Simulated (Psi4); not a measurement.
# ClF (chlorine monofluoride): r2SCAN/cc-pVTZ

Aim: the energy change on altering one bond length of ClF (chlorine monofluoride) at r2SCAN/cc-pVTZ, from 2 runs. 

The results are computed with Psi4 1.11.

1 further run of the same task is left out (it didn't finish).

**Measured values to compare with.**

NIST CCCBDB quotes, for the gas: dipole moment 0.88 D.

The results are compared with them further down.

### Step 1. The molecule

ClF has 2 atoms, charge 0, and is taken as a singlet. SMILES: `FCl`. The shape is that of a PBE0-D4/def2-TZVP optimisation.

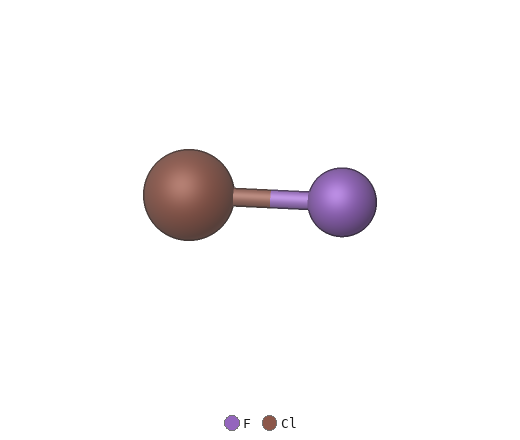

Viewed from a chosen angle; fluorine purple, chlorine brown.

### Step 2. Energy and gradient at r2SCAN/cc-pVTZ

Contents of clf.py:

```python
import psi4

psi4.set_memory('2200 MB')
psi4.set_num_threads(1)
psi4.core.set_output_file('run.log', False)

geom = psi4.geometry("""
0 1
F      0.000000     0.000000     0.031290
Cl     0.000000     0.000000     1.650960
units angstrom
symmetry c1
no_reorient
no_com
""")

psi4.set_options({
    'basis': 'cc-pVTZ',
    'puream': True,
    'e_convergence': 1e-09,
    'd_convergence': 1e-08,
    'scf_type': 'pk',
    'dft_radial_points': 99,
    'dft_spherical_points': 590,
})

e_tot, wfn = psi4.gradient("r2scan", return_wfn=True)
psi4.oeprop(wfn, "QUADRUPOLE", "MAYER_INDICES", "DIPOLE")
print('gradient / Eh bohr^-1')
print(e_tot.np.round(6))
print(f'energy = {wfn.energy():.10f} Eh')
```

Launch:

```sh
python clf.py
```

run.log:

```text
[...]
  Running in c1 symmetry.
[...]
  Nuclear repulsion =   49.988030421326570
[...]
  Multiplicity = 1
[...]
  Nalpha       = 13
  Nbeta        = 13
[...]
    Number of basis functions: 64
[...]
   @RKS iter   1:  -559.91993180224813   -8.80428e-02   4.40576e-03 DIIS/ADIIS
[...]
   @RKS iter   9:  -559.94097330386307   -2.27374e-12   3.58097e-09 DIIS
[...]
    Orbital Energies [Eh]
    ---------------------
    Doubly Occupied:
       1A   -101.300315     2A    -24.545097     3A     -9.447848
       4A     -7.200378     5A     -7.180801     6A     -7.180801
       7A     -1.207887     8A     -0.795072     9A     -0.513245
      10A     -0.448584    11A     -0.448584    12A     -0.296665
      13A     -0.296665
[...]
  @RKS Final Energy:  -559.94097330386307
   => Energetics <=
    Nuclear Repulsion Energy =             49.9880304213265703
    One-Electron Energy =                -873.5948873949723748
    Two-Electron Energy =                 302.2468807897315628
    DFT Exchange-Correlation Energy =     -38.5809971199488331
    Empirical Dispersion Energy =           0.0000000000000000
    VV10 Nonlocal Energy =                  0.0000000000000000
    Total Energy =                       -559.9409733038630748
[...]
  -Total Gradient:
     Atom            X                  Y                   Z
    ------   -----------------  -----------------  -----------------
       1        0.000000000000     0.000000000000     0.013446961165
       2       -0.000000000000    -0.000000000001    -0.012372523306
[...]
 Multipole Moments:
 ------------------------------------------------------------------------------------
     Multipole            Electronic (a.u.)      Nuclear  (a.u.)        Total (a.u.)
 ------------------------------------------------------------------------------------
 L = 1.  Multiply by 2.5417464519 to convert [e a0] to [Debye]
 Dipole X            :          0.0000000            0.0000000            0.0000000
 Dipole Y            :          0.0000000            0.0000000            0.0000000
 Dipole Z            :        -53.2602466           53.5698239            0.3095773
 Magnitude           :                                                    0.3095773
 L = 2.  Multiply by 1.3450342976 to convert [e a0^2] to [Debye ang]
 Quadrupole XX       :        -12.8666498            0.0000000          -12.8666498
 Quadrupole XY       :          0.0000000            0.0000000            0.0000000
[...]
```

Standard output:

```text
gradient / Eh bohr^-1
[[ 0.        0.        0.013447]
 [-0.       -0.       -0.012373]]
energy = -559.9409733039 Eh
```

It took 27 s on 1 thread of Intel Xeon at 2.50GHz (Skylake/Cascade Lake), shared host; peak memory 0.91 GiB.

### Step 3. The distorted shape: a single-point energy at r2SCAN/cc-pVTZ

Contents of input.in:

```
memory 2200 MB

molecule molecule1 {
  0 1
  F
  Cl 1 2.1056
  symmetry c1
}

set basis cc-pVTZ
set puream true
set e_convergence 1e-09
set d_convergence 1e-08
set scf_type pk
set dft_radial_points 99
set dft_spherical_points 590

energy_value, wavefunction = energy('r2scan', return_wfn=True)
oeprop(wavefunction, 'MULLIKEN_CHARGES', 'MAYER_INDICES', 'DIPOLE')
```

Launch:

```sh
psi4 input.in input.out -n 1
```

input.out:

```text
[...]
  Running in c1 symmetry.
[...]
  Nuclear repulsion =   38.451801497202702
[...]
  Multiplicity = 1
[...]
  Nalpha       = 13
  Nbeta        = 13
[...]
    Number of basis functions: 64
[...]
   @RKS iter   1:  -559.82426037198320   -2.89911e-01   6.27397e-03 ADIIS/DIIS
[...]
   @RKS iter  11:  -559.88837839713131   -3.86535e-12   3.88099e-10 DIIS
[...]
    Orbital Energies [Eh]
    ---------------------
    Doubly Occupied:
       1A   -101.324284     2A    -24.535656     3A     -9.469080
       4A     -7.222347     5A     -7.202244     6A     -7.202244
       7A     -1.119725     8A     -0.818107     9A     -0.453150
      10A     -0.387770    11A     -0.387770    12A     -0.335595
      13A     -0.335595
[...]
  @RKS Final Energy:  -559.88837839713131
   => Energetics <=
    Nuclear Repulsion Energy =             38.4518014972027018
    One-Electron Energy =                -850.6417245375890843
    Two-Electron Energy =                 290.7357180669998797
    DFT Exchange-Correlation Energy =     -38.4341734237448236
    Empirical Dispersion Energy =           0.0000000000000000
    VV10 Nonlocal Energy =                  0.0000000000000000
    Total Energy =                       -559.8883783971313051
[...]
 Multipole Moments:
 ------------------------------------------------------------------------------------
     Multipole            Electronic (a.u.)      Nuclear  (a.u.)        Total (a.u.)
 ------------------------------------------------------------------------------------
 L = 1.  Multiply by 2.5417464519 to convert [e a0] to [Debye]
 Dipole X            :          0.0000000            0.0000000            0.0000000
 Dipole Y            :         -0.0000000            0.0000000           -0.0000000
 Dipole Z            :          0.0297207            0.6085072            0.6382279
 Magnitude           :                                                    0.6382279
[...]
  Mulliken Charges: (a.u.)
   Center  Symbol    Alpha    Beta     Spin     Total
       1     F     4.59661  4.59661  0.00000 -0.19321
       2    CL     8.40339  8.40339  0.00000  0.19321
   Total alpha = 13.00000, Total beta = 13.00000, Total charge = -0.00000
  Mayer Bond Indices:
[...]
```

It took 17 s on 1 thread of Intel Xeon at 2.50GHz (Skylake/Cascade Lake), shared host; peak memory 0.89 GiB.

### Step 4. Summary of results

At r2SCAN/cc-pVTZ:

| quantity | value |
| --- | --- |
| first shape: total energy | -559.94097 Eh |
| first shape: dipole moment | 0.79 D |
| first shape: HOMO energy | -8.07 eV |
| first shape: LUMO energy | -3.97 eV |
| first shape: HOMO–LUMO gap | 4.10 eV |
| first shape: largest force on an atom | 0.691 eV/Å |
| distorted shape: total energy | -559.88838 Eh |
| distorted shape: dipole moment | 1.62 D |
| distorted shape: HOMO energy | -9.13 eV |
| distorted shape: LUMO energy | -7.83 eV |
| distorted shape: HOMO–LUMO gap | 1.30 eV |
| energy change with the F1–Cl2 bond stretched from 1.620 to 2.106 Å | 1.431 eV |

With the F1–Cl2 bond stretched from 1.620 to 2.106 Å the energy rises by 1.43 eV (138 kJ/mol). The first shape isn't relaxed at this level, so the change isn't measured from a minimum. The largest force (first shape) is 0.69 eV/Å: the shape isn't a stationary point for this species at this level. The measured dipole moment is 0.88 D (NIST CCCBDB); the computed value is 0.09 D (11 %) too low.
